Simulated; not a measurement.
Run report: RuS$_{2}$, field-gradient calculation (part 1 of 2)

RuS$_{2}$ (Pa-3, 12 atoms in the cell), computed with DFT, PBE, plane-wave PAW, default files, scalar-relativistic, spin-polarised.

The structure derives from an entry of the Crystallography Open Database. Figures and captions count atoms from 1; the log counts them from 0 in places.

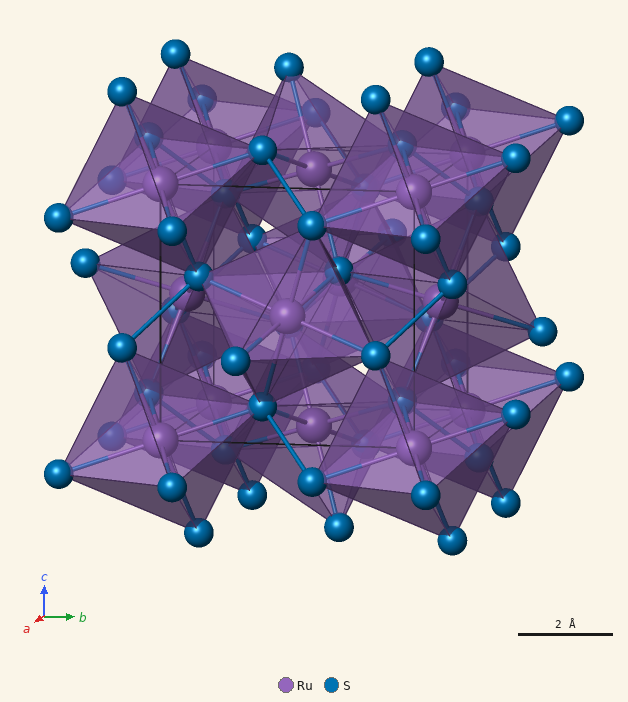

*The input geometry (polyhedral view of the cell of the calculation, seen slightly off an axis; polyhedra are completed across the faces of the cell).*

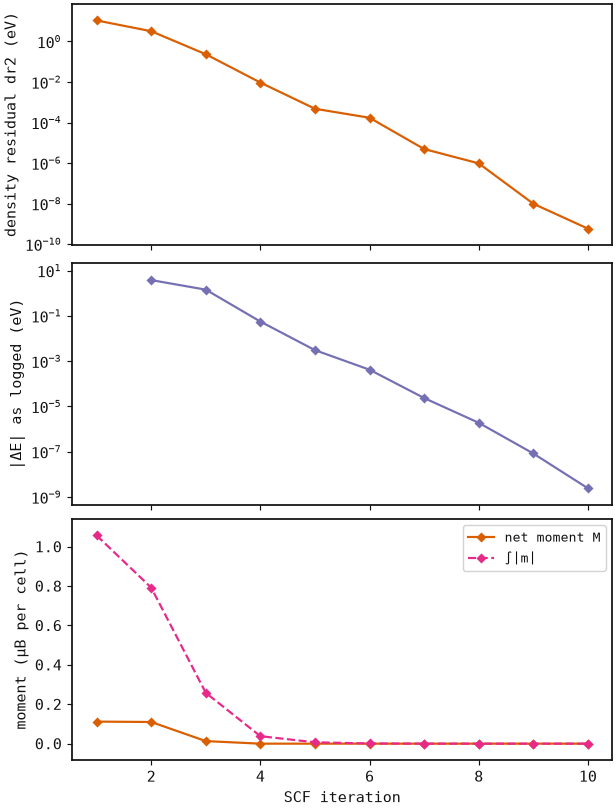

*Convergence of the self-consistent field: density residual dr2, size of the energy change and magnetic moment against the SCF iteration.*

The residual falls at every step. The net moment goes from 0.1 to 0.0 μB per cell, and ∫|m| falls to zero.

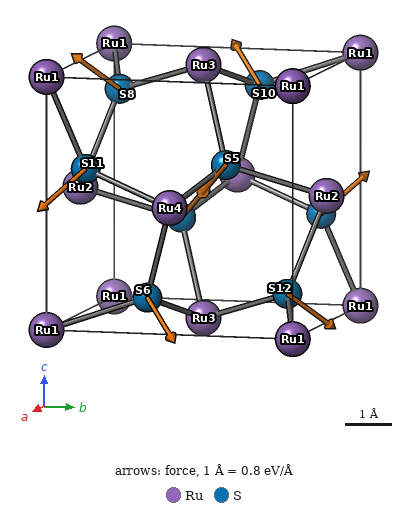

*Forces on the atoms as orange arrows (ball-and-stick view of the cell of the calculation, seen slightly off an axis; atoms are numbered from 1 in the order of the input).*

The largest act on all 8 S atoms (1.21 eV/Å). The geometry is not a stationary point of this energy.

The input that produced these results follows, with the program's output.

## Input file
```yaml
crystal:
  lattice:
    - [5.57, 0.0, 0.0]
    - [0.0, 5.57, 0.0]
    - [0.0, 0.0, 5.57]
  atoms:
    - { symbol: Ru, position: [0.0, 0.0, 0.0], spin: 2.0 }
    - { symbol: Ru, position: [0.5, 0.0, 0.5], spin: 2.0 }
    - { symbol: Ru, position: [0.5, 0.5, 0.0], spin: 2.0 }
    - { symbol: Ru, position: [0.0, 0.5, 0.5], spin: 2.0 }
    - { symbol: S, position: [0.625, 0.625, 0.625] }
    - { symbol: S, position: [0.875, 0.375, 0.125] }
    - { symbol: S, position: [0.125, 0.875, 0.375] }
    - { symbol: S, position: [0.375, 0.125, 0.875] }
    - { symbol: S, position: [0.375, 0.375, 0.375] }
    - { symbol: S, position: [0.125, 0.625, 0.875] }
    - { symbol: S, position: [0.875, 0.125, 0.625] }
    - { symbol: S, position: [0.625, 0.875, 0.125] }
magnetization:
  spin_polarized: true
kpoints:
  mp_grid: { grid: [5, 5, 5] }
scf:
  occupations: { method: fermi_dirac, width: 0.02 }
hamiltonian:
  xc: pbe
  pseudopotentials: { kind: paw }
output:
  forces: true
  stress: true
  populations: true
  efg:
    quadrupole_moments_barn: { Ru: 0.079, S: -0.0694 }
    contact_densities: true
```

Launch command:
```bash
dft run input.yaml --threads 1 --pin off --max-ram 3072MiB --backend cpu --events-out ev --progress --plain --runs-dir out
```

## What the program printed
```
Ru: output.efg is read without spin–orbit coupling, which moves field gradients at and beside such atoms by some per cent and up to a factor of two; PAW files take it under magnetization.noncollinear and magnetization.spin_orbit
Engine: dft, aarch64-unknown-linux-gnu
Pseudopotentials: kind: paw
Pseudopotential: Ru, paw, valence charge 16, recommended cutoff 420 eV (normal), Ru.paw
Pseudopotential: S, paw, valence charge 6, recommended cutoff 420 eV (normal), S.paw
Functional definition: PBE
  parameter kappa = 0.804
  parameter beta = 0.06672455060314922
  exchange = pbe_x(kappa = kappa, mu = beta*pi^2/3)
  correlation = pbe_c(beta = beta)
Crystal: 12 atoms, lattice volume = 172.809 Å³
Basis set: ecut = 420 eV, 3407 PW (Γ), exchange–correlation on 80×80×80 points (8 copies of the dense FFT grid, shifted against one another)
Bands: 72, of which v1, the nominal top of the filled ones, is band 56 counted from 1 (55 counted from 0)
Symmetry: 24 space group operations
Space group: Pa-3 (ITA 205), of the structure as read, at distance tolerance 5.6e-5 Å
Magnetic group: BNS 205.33 (UNI 1535), of the structure as read, at distance tolerance 5.6e-5 Å
k-points: 11 of 125
Non-local potential: Ru, projectors of the file, l = 0: 3, l = 1: 2, l = 2: 2, l = 3: 1
Non-local potential: S, projectors of the file, l = 0: 2, l = 1: 2, l = 2: 2
PAW form: soft (Blöchl's): semilocal exchange-correlation on the pseudo side does not see the compensation charge
PAW one-centre angular grid: Ru, 590 points (default); XC on 64 Gauss nodes
PAW one-centre angular grid: S, 110 points (default); XC on 64 Gauss nodes
Initial density: superposition of atomic densities (chi_scale 0.1, normalization cell)
Starting moments: Σ|m| = 8 μB on 4 of 12 sites
Initial wavefunctions: pseudopotential atomic-orbital guess
Functional: x = pbe(κ = 0.804, μ = 0.2195149727645171), c = pbe(β = 0.06672455060314922)
SCF iter   1: F=—  HF=-30742.419892 eV  |F-HF|=—  |Δ(HF+E_count)|=         —  Δρ=8.82e-2 (↑8.82e-2 ↓4.38e-2)  dr2=1.09e1  dr2_m=4.58e0  M=0.112 μB ∫|m|=1.057 μB  β_m=0.30  ethr=3.10e-3  ⟨swp⟩=6.5  Hψ=6045  notcnv=0  defer=2
Mixer restart at iter 1: flushing history
preconditioner: auto → Kerker (q_TF=auto, 2.538 Å⁻¹)  [metal: Δε(μ)=0.059 eV  Ē_g=9.518 eV  σ=0.020 eV  W_gap=0.48  n_scr=56 (ndim 8)  ℏωp=25.3 eV  f_vac=0.000  D(μ)=1.79/eV (n_scr^D=6)]
spin=Collinear: Kerker preconditioning applied to the charge; magnetization (m = ρ↑ − ρ↓) channel mixes plain (no charge-response kernel on spin).
SCF iter   2: F=—  HF=-30738.580151 eV  |F-HF|=—  |Δ(HF+E_count)|=    3.84e0  Δρ=5.75e-2 (↑5.75e-2 ↓3.58e-2)  dr2=3.20e0  dr2_m=2.37e0  M=0.110 μB ∫|m|=0.792 μB  β_m=0.55  ethr=3.10e-3  ⟨swp⟩=2.3  Hψ=2486  notcnv=0  defer=223
preconditioner: auto → Resta (q_TF=auto, 2.538 Å⁻¹)  ε∞=8.2  [insulator: Δε(μ)=0.048 eV  Ē_g=9.413 eV  σ=0.020 eV  W_gap=0.54  n_scr=56 (ndim 8)  ℏωp=25.3 eV  f_vac=0.000  D(μ)=1.45/eV (n_scr^D=6)  ε∞_Penn≈8.2]
spin=Collinear: Resta preconditioning applied to the charge; magnetization (m = ρ↑ − ρ↓) channel mixes plain (no charge-response kernel on spin).
SCF iter   3: F=—  HF=-30737.128693 eV  |F-HF|=—  |Δ(HF+E_count)|=    1.45e0  Δρ=1.28e-2 (↑9.63e-3 ↓1.28e-2)  dr2=2.34e-1  dr2_m=1.23e-1  M=0.013 μB ∫|m|=0.258 μB  β_m=0.76  ethr=2.85e-3  ⟨swp⟩=2.5  Hψ=2570  notcnv=0  defer=227
SCF iter   4: F=—  HF=-30737.185127 eV  |F-HF|=—  |Δ(HF+E_count)|=   5.64e-2  Δρ=1.46e-3 (↑1.46e-3 ↓1.36e-3)  dr2=9.37e-3  dr2_m=2.59e-4  M=0.000 μB ∫|m|=0.038 μB  β_m=0.88  ethr=2.09e-4  ⟨swp⟩=2.8  Hψ=2890  notcnv=0  defer=226
SCF iter   5: F=—  HF=-30737.188205 eV  |F-HF|=—  |Δ(HF+E_count)|=   3.08e-3  Δρ=3.09e-4 (↑2.78e-4 ↓3.09e-4)  dr2=4.79e-4  dr2_m=1.65e-5  M=0.000 μB ∫|m|=0.007 μB  β_m=0.94  ethr=8.36e-6  ⟨swp⟩=2.0  Hψ=2986  notcnv=0  defer=230
SCF iter   6: F=—  HF=-30737.188626 eV  |F-HF|=—  |Δ(HF+E_count)|=   4.21e-4  Δρ=1.36e-4 (↑1.36e-4 ↓1.31e-4)  dr2=1.72e-4  dr2_m=8.20e-8  M=0.000 μB ∫|m|=0.001 μB  β_m=0.97  ethr=4.28e-7  ⟨swp⟩=2.0  Hψ=2279  notcnv=0  defer=230
SCF iter   7: F=—  HF=-30737.188650 eV  |F-HF|=—  |Δ(HF+E_count)|=   2.36e-5  Δρ=2.79e-5 (↑2.03e-5 ↓2.79e-5)  dr2=4.92e-6  dr2_m=6.79e-8  M=0.000 μB ∫|m|=0.000 μB  β_m=0.96  ethr=1.53e-7  ⟨swp⟩=2.0  Hψ=2257  notcnv=0  defer=230
SCF iter   8: F=—  HF=-30737.188652 eV  |F-HF|=—  |Δ(HF+E_count)|=   1.90e-6  Δρ=9.46e-6 (↑9.20e-6 ↓9.46e-6)  dr2=9.68e-7  dr2_m=1.79e-9  M=-0.000 μB ∫|m|=0.000 μB  β_m=0.98  ethr=4.39e-9  ⟨swp⟩=2.1  Hψ=2718  notcnv=0  defer=230
SCF iter   9: F=—  HF=-30737.188652 eV  |F-HF|=—  |Δ(HF+E_count)|=   8.36e-8  Δρ=1.15e-6 (↑1.15e-6 ↓1.06e-6)  dr2=9.88e-9  dr2_m=4.52e-11  M=-0.000 μB ∫|m|=0.000 μB  β_m=0.99  ethr=8.64e-10  ⟨swp⟩=2.0  Hψ=1851  notcnv=0  defer=230
SCF iter  10: F=-30737.188652 eV  HF=-30737.188652 eV  |F-HF|=4.11e-10  |Δ(HF+E_count)|=   2.43e-9  Δρ=2.82e-7 (↑2.09e-7 ↓2.82e-7)  dr2=5.83e-10  dr2_m=3.52e-12  M=-0.000 μB ∫|m|=0.000 μB  ethr=8.82e-12  ⟨swp⟩=8.0  Hψ=6676  notcnv=0
SCF 1 converged in 10 iterations: F = -30737.188652 eV  dr2 = 5.83e-10
  greatest PAW one-centre occupation: 0.998 electrons in one spin orbital (limit 2), on the Ru atom at site 3 (counted from 0), in its partial waves of l = 0
WARN: the starting moments were not kept: the SCF closed with an absolute magnetisation of 3.8e-6 μB, where they sum to 8 μB in size (4 sites). That is at most 0.1 of that sum. Measured as dr2_m measures the in/out step, that magnetisation stands 6.3e-13 eV from none, at or under the dr2_threshold of 1.0e-7 eV: it is no larger than a step whose dr2_m would equal this threshold. The system may hold no moment; this SCF shows only that its start led to no more than that. To try another start: raise the starting moments (crystal.atoms[].spin, magnetization.per_species, magnetization.initial_magnetization, or on a non-collinear deck that types none of these the spinor_matrix: blocks that start its atoms; where the total moment is fixed, keep their sum and leave initial_magnetization as it is; typed ones take the place of any that the run laid by itself, positive ones on a crystal's lanthanoids without a Hubbard term where scf.initial_density.shell_occupations: [] is typed) or, if the notice of its spin-set hold's release reads "site moments contracting" or "site moments show no strong build", lengthen the hold (scf.mixing.spin_hold: { on: { confirm: 4 } }). Each may lead to a state that holds a moment. A second SCF, from the converged charge density, with the starting moments and any scf.initial_density.shell_occupations laid on it anew, would have followed, and was not run: the deck does not ask for one (magnetization.retry_lost_moments is false, the default). To let it run, set magnetization.retry_lost_moments: true and run the deck again, where that key's refused combinations let it; where memory then withholds it, that run's warning says so.
SCF converged after 10 iterations
Magnetization: -0.0000 μB (56.0000 up, 56.0000 down)
Absolute magnetization: 0.0000 μB (∫|ρ↑−ρ↓|, with the PAW one-centre terms)
Spin contamination: 0.0000 ħ² per cell (⟨S²⟩ above its minimum at these occupations)
Per-site moments (μB) at R_I (Å): [(-4.0570684688398226e-7, 0.9525450042425408), (-4.057068469642419e-7, 0.9525450042425408), (-4.057068469299619e-7, 0.9525450042425408), (-4.0570684693657443e-7, 0.9525450042425408), (1.587245941384645e-7, 0.9525450042425408), (1.5872459390976327e-7, 0.9525450042425408), (1.587245939039785e-7, 0.9525450042425408), (1.587245940690352e-7, 0.9525450042425408), (1.5872459408807911e-7, 0.9525450042425408), (1.587245940257066e-7, 0.9525450042425408), (1.58724593981052e-7, 0.9525450042425408), (1.587245940155796e-7, 0.9525450042425408)]
Free energy (F): -30737.188652 eV
Harris-Foulkes:  -30737.188652 eV  (|F-HF|=4.11e-10)
Internal energy: -30737.187729 eV  (E = F + TS)
E sigma→0 (E₀):  -30737.188191 eV
Entropy (-TS):   -0.000923 eV (-0.077 meV/atom)
Fermi energy:    13.891101 eV
```

Time and hardware: the run behind this (12 atoms in its input) needed 31 s on one thread of Arm Neoverse V2, with a peak memory of 0.61 GiB. The host was shared, and the program was a development build.
